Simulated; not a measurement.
# Monte Carlo simulation of the spins in VO

VO (space group R3̄m, No. 166), with a = 3.197 Å and c = 7.181 Å. Classical Heisenberg spins (432 of them), simulated by Monte Carlo with exchange couplings computed with PBEsol with a Hubbard term (U − J = 3.2 eV on V, a chosen value on which the result depends).

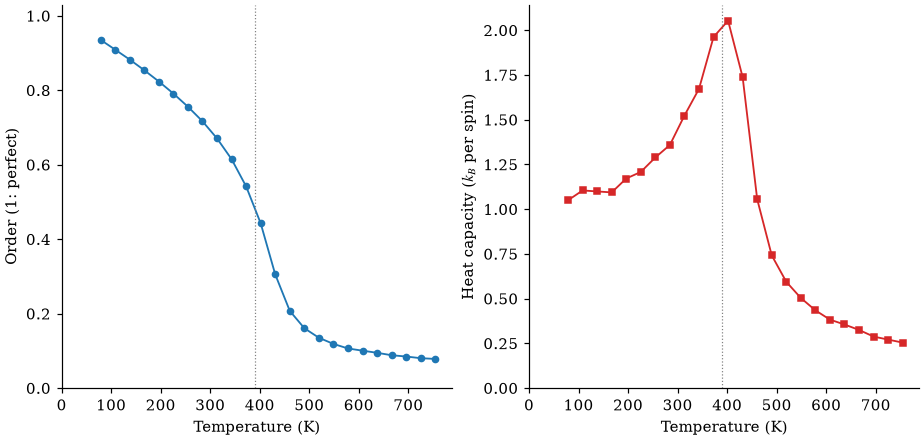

The heat capacity peaks near 391 K, where the antiferromagnetic order breaks down; the grid of temperatures makes this uncertain by some 29 K. Mean-field theory with the same couplings puts the transition at 652 K, about 70 % higher, because it leaves out the fluctuations of neighbouring spins. Couplings and temperature belong to the order that was computed; the real material may order differently. Above the peak a little order remains because the simulated piece of crystal is finite, and the scatter of the points is statistical. Towards low temperature the heat capacity tends to one k_B per spin, not to zero: the spins are classical vectors.

The run says nothing on whether this crystal structure is the stable one.

The run (SCF, exchange couplings and bands, from a saved state, PBEsol+U, spin-polarised, VO, 4 atoms, k-mesh 10×10×10, cutoff 420 eV) took 5.9 min on 4 threads of Arm Neoverse V1, shared host. The earlier runs whose files it reads are not counted.
